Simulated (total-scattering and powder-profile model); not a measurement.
# How small particles of K₂MnF₆ scatter

K₂MnF₆ in the cubic space group Fm3̄m, a = 8.069 Å (computed by DFT). The scattering of neutrons by spheres cut from this crystal, 1.2, 1.6 and 2 nm across, was summed over all pairs of atoms (Debye's formula). The particles keep the crystal's positions; real surfaces would relax.

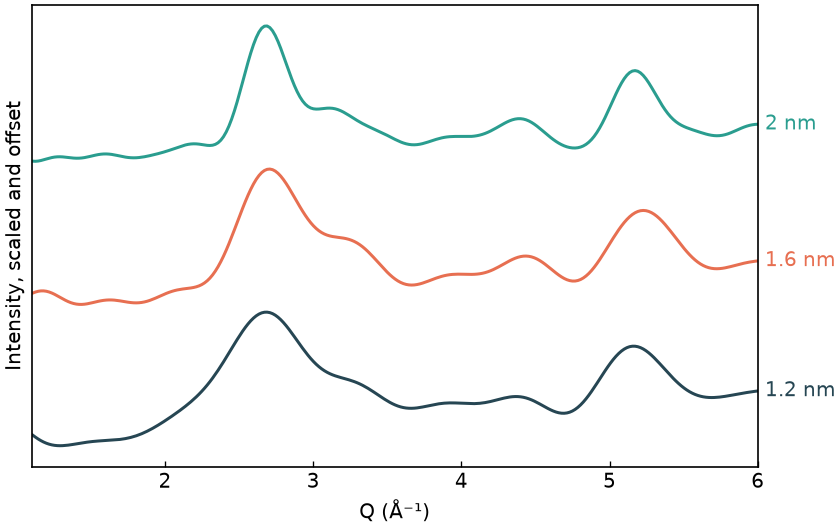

The strongest peak of the largest particle stands at 2.69 Å⁻¹. Its width at half height, counted from the valleys beside it, shrinks from 0.70 Å⁻¹ at 1.2 nm to 0.32 Å⁻¹ at 2 nm. A sphere of diameter D gives peaks about 7/D wide, 0.35 Å⁻¹ for 2 nm. The smallest particle has only 75 atoms, the largest 285. With so few, the lines of the crystal become broad humps. Cut out around one atom, the smallest sphere doesn't have the crystal's composition either: it holds 13 Mn, 8 K and 54 F atoms. The run says nothing on whether this crystal structure is the stable one.
